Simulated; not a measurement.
# Vibrational modes of HfBe₂

HfBe₂, hexagonal, space group P6/mmm (No. 191), with a = 3.759 Å and c = 3.145 Å. Drawn is one of the zone-centre modes. The arrows give direction and relative size of each atom's displacement. Modes computed with PBEsol from force constants that density-functional perturbation theory gave on 2 × 2 × 3 wavevectors (a plane-wave cutoff of 420 eV and 12 × 12 × 12 k-points), at the computed lattice constants.

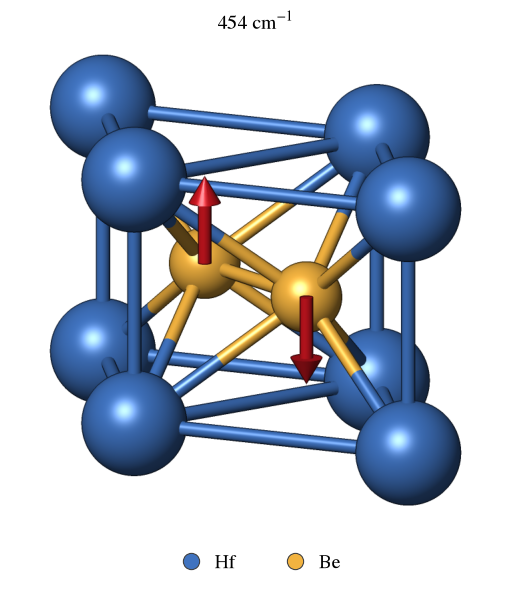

The mode at 454 cm⁻¹: only Be atoms move.

Whether HfBe₂ takes this structure at room conditions isn't tested here.

Measured cost: 1.7 min on 2 threads of AMD EPYC 9R45 (Zen 5), shared host (DFPT phonons, PBEsol, HfBe2, 3 atoms, k-mesh 12×12×12, cutoff 420 eV, q-mesh 2×2×3).
